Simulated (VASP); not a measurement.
## BN: accuracy against cost in the precision settings and SCF threshold

How sensitive are energy, pressure and forces of BN to the precision settings and SCF threshold? The atoms are off their equilibrium sites, so that forces can be compared too. The series runs use PBE. The precision settings tried: PREC = Low; PREC = Medium; PREC = Normal; PREC = Single; PREC = Accurate; LREAL = Auto; ADDGRID = .TRUE.; LASPH = .TRUE.. The SCF threshold tried: EDIFF = 0.01; EDIFF = 0.001; EDIFF = 1E-04; EDIFF = 1E-05; EDIFF = 1E-06; EDIFF = 1E-08. The atoms of the start are displaced at random from the sites of a P6_3mc cell.

Program: VASP 6.6.1. Level of theory: PBE; plane waves and PAW (B, N). Results are calculated unless marked as measured.

The database entry behind the starting cell has ideal inner coordinates that were not refined, so it need not match the best structure at ambient conditions.

## 1. Starting point

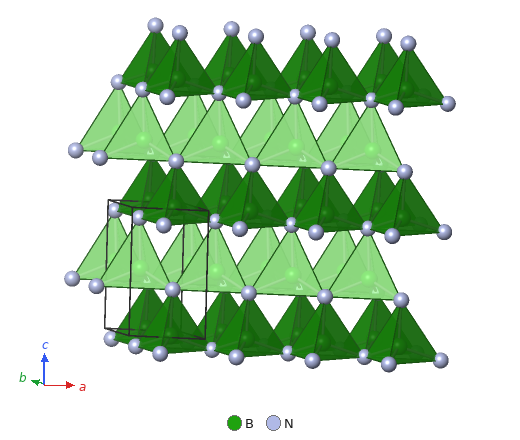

The cell as given, slightly off an axis (boron green, nitrogen light blue). 4×2×2 cells are drawn. Some periodic images of atoms are drawn too.

Coordinates:

```cif
data_structure
_symmetry_space_group_name_H-M 'P1'
_symmetry_Int_Tables_number 1
_cell_length_a 2.5360
_cell_length_b 2.5360
_cell_length_c 4.1990
_cell_angle_alpha 90.000
_cell_angle_beta 90.000
_cell_angle_gamma 120.000
_cell_volume 23.39
loop_
_atom_site_label
_atom_site_type_symbol
_atom_site_symmetry_multiplicity
_atom_site_Wyckoff_symbol
_atom_site_fract_x
_atom_site_fract_y
_atom_site_fract_z
_atom_site_occupancy
B1 B 1 a 0.64819 0.33718 0.99648 1
B2 B 1 a 0.33738 0.65026 0.49520 1
N1 N 1 a 0.66057 0.32301 0.35783 1
N2 N 1 a 0.30721 0.65976 0.88741 1
```

## 2. Precision settings: PREC = Low

PREC sets the FFT grids, and LREAL, ADDGRID and LASPH trade speed for accuracy. PBE, the usual starting point, adds the gradient of the density.

INCAR reads:

```
SYSTEM = BN
PREC = Low
ENCUT = 520
EDIFF = 1E-06
NELM = 100
ISMEAR = -1
SIGMA = 0.05
LREAL = .FALSE.
ALGO = Normal
GGA = PE
NBANDS = 14
LORBIT = 11
LWAVE = .FALSE.
LCHARG = .FALSE.
KPAR = 4
ISIF = 2
```

POSCAR reads:

```
BN
1.0
    2.5360000000      0.0000000000      0.0000000000
   -1.2680000000      2.1962404240      0.0000000000
    0.0000000000      0.0000000000      4.1990000000
B N
2 2
Direct
    0.6481860000      0.3371780000     -0.0035200000
    0.3373760000      0.6502600000      0.4951990000
    0.6605740000      0.3230120000      0.3578320000
    0.3072110000      0.6597580000      0.8874060000
```

KPOINTS reads:

```
Automatic mesh
0
Gamma
10 10 5
0 0 0
```

The projector-augmented-wave data sets are B and N (PBE family, release 64).

Started as:

```
> mpirun -np 4 vasp_std
```

The log of the run:

```text
[banner, memory and clock lines left out]
running    4 mpi-ranks, on    1 nodes
 distrk:  each k-point on    1 cores,    4 groups
 distr:  one band on    1 cores,    1 groups

 POSCAR found type information on POSCAR B N
 POSCAR found :  2 types and       4 ions
 LDA part: xc-table for (Slater+PW92), standard interpolation
 POSCAR, INCAR and KPOINTS ok, starting setup
 FFT: planning ... GRIDC
 FFT: planning ... GRID_SOFT
 FFT: planning ... GRID
 WAVECAR not read
 entering main loop
       N       E                     dE             d eps       ncg     rms          rms(c)
DAV:   1     0.439329028888E+02    0.43933E+02   -0.85922E+03  7064   0.111E+03
DAV:   2    -0.340689730750E+02   -0.78002E+02   -0.72990E+02  9508   0.251E+02
DAV:   3    -0.365970374952E+02   -0.25281E+01   -0.25198E+01  9750   0.434E+01
DAV:   4    -0.366072654515E+02   -0.10228E-01   -0.10227E-01  7548   0.301E+00
DAV:   5    -0.366073420003E+02   -0.76549E-04   -0.76544E-04  9492   0.232E-01    0.968E+00
DAV:   6    -0.347445240405E+02    0.18628E+01   -0.35727E+00  9330   0.160E+01    0.461E+00
DAV:   7    -0.346005160225E+02    0.14401E+00   -0.29989E-01  8418   0.481E+00    0.280E+00
DAV:   8    -0.345692725335E+02    0.31243E-01   -0.65052E-02  8244   0.222E+00    0.249E-01
DAV:   9    -0.345685437077E+02    0.72883E-03   -0.21081E-03  9684   0.509E-01    0.138E-01
DAV:  10    -0.345687810497E+02   -0.23734E-03   -0.46559E-04  8196   0.191E-01    0.294E-02
DAV:  11    -0.345687861805E+02   -0.51308E-05   -0.34837E-05  9408   0.574E-02    0.116E-02
DAV:  12    -0.345687914913E+02   -0.53108E-05   -0.52444E-06  8028   0.232E-02    0.717E-03
DAV:  13    -0.345687922899E+02   -0.79864E-06   -0.51630E-07  6678   0.712E-03
   1 F= -.34568792E+02 E0= -.34568792E+02  d E =-.780200E-10
```

It took 8.2 s on 4 MPI ranks of Intel Xeon 6975P-C (Granite Rapids), shared host; peak memory 0.61 GiB.

Lines that name or quote the potential files are left out of all logs, and their timing lines are given in words.

From OUTCAR (step 2):

```text
ion  position               nearest neighbor table
   1  0.648  0.337  0.996-   4 1.52   3 1.52   4 1.53   4 1.56
   2  0.337  0.650  0.495-   3 1.54   3 1.59   3 1.59   4 1.65
   3  0.661  0.323  0.358-   1 1.52   2 1.54   2 1.59   2 1.59
   4  0.307  0.660  0.887-   1 1.52   1 1.53   1 1.56   2 1.65

  LATTYP: Found a hexagonal cell.
 ALAT       =     2.5360000000
 C/A-ratio  =     1.6557570978

 Subroutine GETGRP returns: Found  1 space group operations
 (whereof  1 operations were pure point group operations)

The static configuration has the point symmetry C_1 .

 Found    252 irreducible k-points:

   k-points           NKPTS =    252   k-points in BZ     NKDIM =    252   number of bands    NBANDS=     14

   dimension x,y,z NGX =    14 NGY =   14 NGZ =   24
   dimension x,y,z NGXF=    16 NGYF=   16 NGZF=   28

   ENCUT  =  520.0 eV  38.22 Ry    6.18 a.u.   4.72  4.72  7.81*2*pi/ulx,y,z

   NELECT =      16.0000    total number of electrons

 k-points in reciprocal lattice and weights: Automatic mesh
   0.00000000  0.00000000  0.00000000       0.002
   0.10000000  0.00000000  0.00000000       0.004
   0.00000000  0.10000000  0.00000000       0.004
  -0.10000000  0.10000000  0.00000000       0.004
   0.20000000  0.00000000  0.00000000       0.004
   0.00000000  0.20000000  0.00000000       0.004
  -0.20000000  0.20000000  0.00000000       0.004
   0.30000000  0.00000000  0.00000000       0.004
   0.00000000  0.30000000  0.00000000       0.004
[...]
0.30000000  0.40000000  0.40000000       0.004
  -0.40000000 -0.30000000  0.40000000       0.004

 average (electrostatic) potential at core
       1 -24.2159       2 -24.4941       3 -60.2323       4 -60.3125

 E-fermi :   8.8074

 k-point     1 :       0.0000    0.0000    0.0000
  band No.  band energies     occupation
    ...
      4       5.3117      2.00000
      5       5.6384      2.00000
      6       7.4403      2.00000
      7       7.5365      2.00000
      8       7.9212      2.00000
      9      15.8283      0.00000
     10      15.9575      0.00000
     11      16.2856      0.00000
     12      17.5407      0.00000
     13      18.5653      0.00000
    ...

 k-point     2 :       0.1000    0.0000    0.0000
  band No.  band energies     occupation
    ...
      4       4.4331      2.00000
      5       5.1383      2.00000
      6       6.8573      2.00000
      7       7.3276      2.00000
      8       7.4699      2.00000
      9      15.5867      0.00000
     10      16.3076      0.00000
     11      16.7199      0.00000
     12      18.1000      0.00000
     13      19.0533      0.00000
    ...

 k-point     3 :       0.0000    0.1000    0.0000
  band No.  band energies     occupation
    ...
      4       4.6173      2.00000
      5       4.9423      2.00000
      6       6.9209      2.00000
      7       7.2788      2.00000
      8       7.4539      2.00000
      9      15.5750      0.00000
     10      16.3052      0.00000
     11      16.7435      0.00000
     12      18.1084      0.00000
     13      19.0892      0.00000
    ...

  Total        1.5893451      1.3781081      1.6877450      0.1165245     -0.0409772     -0.1022940
  in kB      108.8814216     94.4101888    115.6225156      7.9827527     -2.8072311     -7.0078677
  external PRESSURE =     106.3047087 kB  Pullay stress =       0.0000000 kB

  energy-cutoff  :      520.00
  volume of cell :       23.39
      direct lattice vectors                 reciprocal lattice vectors
     2.536000000  0.000000000  0.000000000     0.394321767  0.227661778  0.000000000
    -1.268000000  2.196240424  0.000000000     0.000000000  0.455323556  0.000000000
     0.000000000  0.000000000  4.199000000     0.000000000  0.000000000  0.238151941

 POSITION                                       TOTAL-FORCE (eV/Angst)
 -----------------------------------------------------------------------------------
      1.21626      0.74052      4.18422         0.081846     -0.710522      0.326341
      0.03106      1.42813      2.07934        -1.098450      0.389286     -0.176044
      1.26564      0.70941      1.50254         0.395189     -0.138752      3.150233
     -0.05749      1.44899      3.72622         0.621414      0.459988     -3.300530
 -----------------------------------------------------------------------------------
    total drift:                                0.000231      0.000002     -0.001447

  FREE ENERGIE OF THE ION-ELECTRON SYSTEM (eV)
  ---------------------------------------------------
  free  energy   TOTEN  =       -34.5687922899 eV

  energy  without entropy=      -34.5687922899  energy(sigma->0) =      -34.56879229

 total charge
# of ion       s       p       d       tot
------------------------------------------
    1        0.698   1.444   0.000   2.142
    2        0.667   1.306   0.000   1.973
    3        1.219   2.774   0.000   3.993
    4        1.218   2.772   0.000   3.990
--------------------------------------------------
tot          3.802   8.296   0.000  12.098

[... 3 further parts left out ...]
```

The gap is read on the k-mesh alone, so it is an upper bound where the band edges lie off the mesh.

A gap read on the k-mesh alone can miss the band edges.

Numbers from this step:

* SCF cycles: 13
* electrons: 16
* bands: 14
* irreducible k-points: 252
* symmetry operations: 1
* free energy (TOTEN): -34.57 eV
* Fermi energy: 8.807 eV
* pressure: 10.63 GPa
* metallic: no
* valence top at k: 0, 0, 0
* conduction bottom at k: -0.3, -0.4, 0
* least direct gap at k: 0, 0, 0
* gap on the k-mesh: 5.110 eV
* least direct gap on the k-mesh: 7.907 eV

The series starts at -8.6422 eV an atom and 10.63 GPa, after 13 cycles in 8.2 s.

## 3. Precision settings: PREC = Medium

INCAR, as its differences from that of step 2:

```diff
@@ -1,3 +1,3 @@
 SYSTEM = BN
-PREC = Low
+PREC = Medium
 ENCUT = 520
```

POSCAR is that of step 2.

KPOINTS is that of step 2.

Started as:

```
> mpirun -np 4 vasp_std
```

The log of the run:

```text
[... set-up lines as in an earlier step ...]
 entering main loop
       N       E                     dE             d eps       ncg     rms          rms(c)
DAV:   1     0.439335826665E+02    0.43934E+02   -0.85922E+03  7064   0.111E+03
DAV:   2    -0.340682239454E+02   -0.78002E+02   -0.72990E+02  9508   0.251E+02
DAV:   3    -0.365962917163E+02   -0.25281E+01   -0.25198E+01  9750   0.434E+01
DAV:   4    -0.366065197239E+02   -0.10228E-01   -0.10227E-01  7548   0.301E+00
[...]
DAV:  11    -0.345681435730E+02   -0.51389E-05   -0.34838E-05  9408   0.574E-02    0.116E-02
DAV:  12    -0.345681488862E+02   -0.53131E-05   -0.52469E-06  8028   0.232E-02    0.717E-03
DAV:  13    -0.345681496847E+02   -0.79854E-06   -0.51639E-07  6690   0.712E-03
   1 F= -.34568150E+02 E0= -.34568150E+02  d E =-.780952E-10
```

The job ended after 8.4 s (4 MPI ranks; peak memory 0.61 GiB; 30 s of CPU time).

OUTCAR, selected parts (step 3):

```text
  Total        1.5859747      1.3749268      1.6810606      0.1181248     -0.0418319     -0.1019152
  in kB      108.6505242     94.1922496    115.1645855      8.0923858     -2.8657849     -6.9819119
  external PRESSURE =     106.0024531 kB  Pullay stress =       0.0000000 kB

 POSITION                                       TOTAL-FORCE (eV/Angst)
 -----------------------------------------------------------------------------------
      1.21626      0.74052      4.18422         0.081804     -0.710229      0.325500
      0.03106      1.42813      2.07934        -1.098535      0.389607     -0.176114
      1.26564      0.70941      1.50254         0.395641     -0.138191      3.150162
     -0.05749      1.44899      3.72622         0.621089      0.458812     -3.299548
 -----------------------------------------------------------------------------------
    total drift:                               -0.000333     -0.001004      0.000237

  FREE ENERGIE OF THE ION-ELECTRON SYSTEM (eV)
  ---------------------------------------------------
  free  energy   TOTEN  =       -34.5681496847 eV

  energy  without entropy=      -34.5681496846  energy(sigma->0) =      -34.56814968

[... 2 parts as in an earlier step ...]

[... 1 further part left out ...]
[key lines of the parts left out:]
E-fermi :   8.8074
```

Against the first of the series the energy moves by +0.16 meV an atom and the pressure by -0.03 GPa, after 13 cycles in 8.4 s.

## 4. Precision settings: PREC = Normal

INCAR, as its differences from that of step 3:

```diff
@@ -1,3 +1,3 @@
 SYSTEM = BN
-PREC = Medium
+PREC = Normal
 ENCUT = 520
```

POSCAR is that of step 3.

KPOINTS is that of step 3.

Started as:

```
> mpirun -np 4 vasp_std
```

The log of the run:

```text
[... set-up lines as in an earlier step ...]
 entering main loop
       N       E                     dE             d eps       ncg     rms          rms(c)
DAV:   1     0.439338098315E+02    0.43934E+02   -0.85922E+03  7064   0.111E+03
DAV:   2    -0.340679769193E+02   -0.78002E+02   -0.72990E+02  9508   0.251E+02
DAV:   3    -0.365960459825E+02   -0.25281E+01   -0.25198E+01  9750   0.434E+01
DAV:   4    -0.366062740099E+02   -0.10228E-01   -0.10227E-01  7548   0.301E+00
[...]
DAV:  11    -0.345679426649E+02   -0.51381E-05   -0.34835E-05  9408   0.574E-02    0.116E-02
DAV:  12    -0.345679479778E+02   -0.53129E-05   -0.52466E-06  8028   0.232E-02    0.717E-03
DAV:  13    -0.345679487763E+02   -0.79848E-06   -0.51636E-07  6690   0.712E-03
   1 F= -.34567949E+02 E0= -.34567949E+02  d E =-.781035E-10
```

Elapsed: 6.4 s, on 4 MPI ranks; peak memory 0.65 GiB.

Parts of OUTCAR (step 4):

```text
  Total        1.5849404      1.3745386      1.6827579      0.1184108     -0.0415303     -0.1020032
  in kB      108.5796692     94.1656537    115.2808643      8.1119770     -2.8451173     -6.9879433
  external PRESSURE =     106.0087291 kB  Pullay stress =       0.0000000 kB

 POSITION                                       TOTAL-FORCE (eV/Angst)
 -----------------------------------------------------------------------------------
      1.21626      0.74052      4.18422         0.081815     -0.710530      0.325580
      0.03106      1.42813      2.07934        -1.098644      0.389376     -0.176003
      1.26564      0.70941      1.50254         0.395633     -0.137744      3.149631
     -0.05749      1.44899      3.72622         0.621195      0.458898     -3.299209
 -----------------------------------------------------------------------------------
    total drift:                               -0.000081     -0.000127      0.000123

  FREE ENERGIE OF THE ION-ELECTRON SYSTEM (eV)
  ---------------------------------------------------
  free  energy   TOTEN  =       -34.5679487763 eV

  energy  without entropy=      -34.5679487762  energy(sigma->0) =      -34.56794878

[... 2 parts as in an earlier step ...]

[... 1 further part left out ...]
[key lines of the parts left out:]
E-fermi :   8.8074
```

Against the first of the series the energy moves by +0.21 meV an atom and the pressure by -0.03 GPa, after 13 cycles in 6.4 s.

## 5. Precision settings: PREC = Single

INCAR, as its differences from that of step 4:

```diff
@@ -1,3 +1,3 @@
 SYSTEM = BN
-PREC = Normal
+PREC = Single
 ENCUT = 520
```

POSCAR is that of step 4.

KPOINTS is that of step 4.

Started as:

```
> mpirun -np 4 vasp_std
```

The log of the run:

```text
[... set-up lines as in an earlier step ...]
 entering main loop
       N       E                     dE             d eps       ncg     rms          rms(c)
DAV:   1     0.439344182167E+02    0.43934E+02   -0.85922E+03  7064   0.111E+03
DAV:   2    -0.340679716643E+02   -0.78002E+02   -0.72991E+02  9508   0.251E+02
DAV:   3    -0.365959924977E+02   -0.25280E+01   -0.25198E+01  9750   0.434E+01
DAV:   4    -0.366062201653E+02   -0.10228E-01   -0.10227E-01  7548   0.301E+00
[...]
DAV:  11    -0.345678850058E+02   -0.51384E-05   -0.34835E-05  9408   0.574E-02    0.116E-02
DAV:  12    -0.345678903177E+02   -0.53120E-05   -0.52457E-06  8028   0.232E-02    0.717E-03
DAV:  13    -0.345678911162E+02   -0.79852E-06   -0.51625E-07  6690   0.712E-03
   1 F= -.34567891E+02 E0= -.34567891E+02  d E =-.780625E-10
```

Elapsed: 13 s, on 4 MPI ranks; peak memory 0.63 GiB; 46 s of CPU time.

OUTCAR, selected parts (step 5):

```text
  Total        1.5791951      1.3710154      1.6796489      0.1203183     -0.0417153     -0.1021735
  in kB      108.1860769     93.9242878    115.0678719      8.2426546     -2.8577947     -6.9996095
  external PRESSURE =     105.7260789 kB  Pullay stress =       0.0000000 kB

 POSITION                                       TOTAL-FORCE (eV/Angst)
 -----------------------------------------------------------------------------------
      1.21626      0.74052      4.18422         0.081835     -0.710319      0.327284
      0.03106      1.42813      2.07934        -1.098557      0.389568     -0.175653
      1.26564      0.70941      1.50254         0.395693     -0.138033      3.149118
     -0.05749      1.44899      3.72622         0.621029      0.458784     -3.300749
 -----------------------------------------------------------------------------------
    total drift:                               -0.000375     -0.000822     -0.003680

  FREE ENERGIE OF THE ION-ELECTRON SYSTEM (eV)
  ---------------------------------------------------
  free  energy   TOTEN  =       -34.5678911162 eV

  energy  without entropy=      -34.5678911162  energy(sigma->0) =      -34.56789112

[... 2 parts as in an earlier step ...]

[... 1 further part left out ...]
[key lines of the parts left out:]
E-fermi :   8.8074
```

Against the first of the series the energy moves by +0.23 meV an atom and the pressure by -0.06 GPa, after 13 cycles in 13 s.

## 6. Precision settings: PREC = Accurate

INCAR, as its differences from that of step 5:

```diff
@@ -1,3 +1,3 @@
 SYSTEM = BN
-PREC = Single
+PREC = Accurate
 ENCUT = 520
```

POSCAR is that of step 5.

KPOINTS is that of step 5.

Started as:

```
> mpirun -np 4 vasp_std
```

The log of the run:

```text
[... set-up lines as in an earlier step ...]
 entering main loop
       N       E                     dE             d eps       ncg     rms          rms(c)
DAV:   1     0.439346156356E+02    0.43935E+02   -0.85922E+03  7064   0.111E+03
DAV:   2    -0.340677568962E+02   -0.78002E+02   -0.72991E+02  9508   0.251E+02
DAV:   3    -0.365957786724E+02   -0.25280E+01   -0.25198E+01  9750   0.434E+01
DAV:   4    -0.366060063532E+02   -0.10228E-01   -0.10227E-01  7548   0.301E+00
[...]
DAV:  11    -0.345676997270E+02   -0.51383E-05   -0.34830E-05  9408   0.574E-02    0.116E-02
DAV:  12    -0.345677050383E+02   -0.53113E-05   -0.52447E-06  8028   0.232E-02    0.717E-03
DAV:  13    -0.345677058366E+02   -0.79824E-06   -0.51621E-07  6690   0.712E-03
   1 F= -.34567706E+02 E0= -.34567706E+02  d E =-.780913E-10
```

It took 11 s on 4 MPI ranks; peak memory 0.71 GiB; 41 s of CPU time.

From OUTCAR (step 6):

```text
  Total        1.5781121      1.3706167      1.6811070      0.1204935     -0.0415772     -0.1020879
  in kB      108.1118792     93.8969721    115.1677610      8.2546579     -2.8483365     -6.9937440
  external PRESSURE =     105.7255375 kB  Pullay stress =       0.0000000 kB

 POSITION                                       TOTAL-FORCE (eV/Angst)
 -----------------------------------------------------------------------------------
      1.21626      0.74052      4.18422         0.081778     -0.710593      0.326047
      0.03106      1.42813      2.07934        -1.098679      0.389325     -0.176323
      1.26564      0.70941      1.50254         0.395706     -0.137779      3.149374
     -0.05749      1.44899      3.72622         0.621195      0.459048     -3.299098
 -----------------------------------------------------------------------------------
    total drift:                                0.000015      0.000125     -0.000440

  FREE ENERGIE OF THE ION-ELECTRON SYSTEM (eV)
  ---------------------------------------------------
  free  energy   TOTEN  =       -34.5677058366 eV

  energy  without entropy=      -34.5677058365  energy(sigma->0) =      -34.56770584

[... 2 parts as in an earlier step ...]

[... 1 further part left out ...]
[key lines of the parts left out:]
E-fermi :   8.8074
```

Against the first of the series the energy moves by +0.27 meV an atom and the pressure by -0.06 GPa, after 13 cycles in 11 s.

[end of part 1 of 3]

[Lines on the potential files, build, host, timing and source positions are cut from VASP's logs without a mark.]

[Logs are printed without paths, hosts, clocks, repeated set-up lines and the standing remarks that a program may print on its own settings, such as how far it seeks lower states.]

[Hosts, paths, dates, database ids (printed as entryN), source tags and the programs' standing remarks are cut or masked in the printed files.]

[A measured line is paired with the nearest computed mode of its activity, which favours agreement.]

[In band tables of VASP the shares of atoms and orbitals are scaled to a sum of 1 inside the atoms' spheres.]
